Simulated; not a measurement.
# Relaxation around Se on the P site in GaP

Se on the P site in GaP, a crystal with space group F4̄3m: charge state −1, in a supercell of 54 atoms. The atoms were relaxed with r²SCAN.

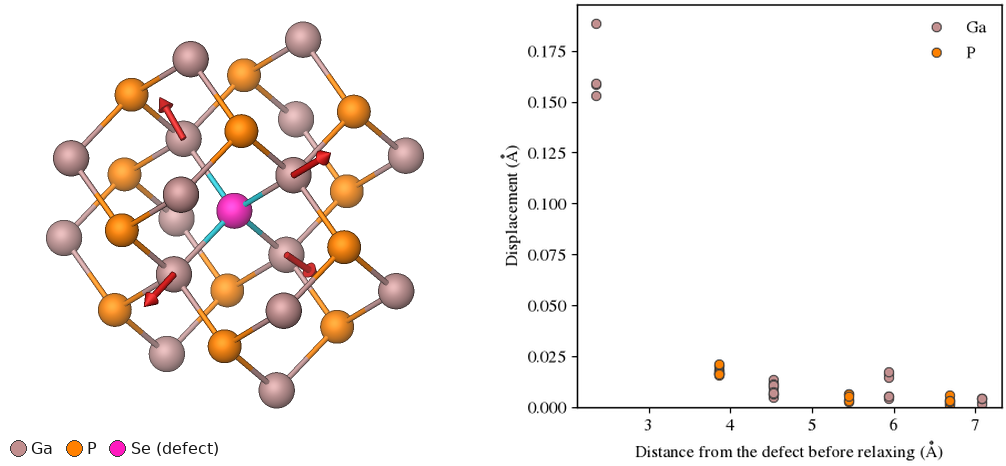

Left: the surroundings of the defect before relaxing, with arrows 8 times as long as the displacements. Right: how far each other atom moves.

The nearest neighbours of the Se atom are four Ga. Their distance from it grows from 2.36 to 2.52 Å on average. The largest displacement of another atom is 0.19 Å; beyond 5.8 Å, half the shortest distance between a defect and its periodic image, no atom moves by more than 0.02 Å.

Cost of the run (relaxation of atoms, r2SCAN, Ga27P26Se, 54 atoms, charge -1, k-mesh 2×2×2, cutoff 500 eV): 10 min of wall time on 4 threads of Arm Neoverse V1, shared host.
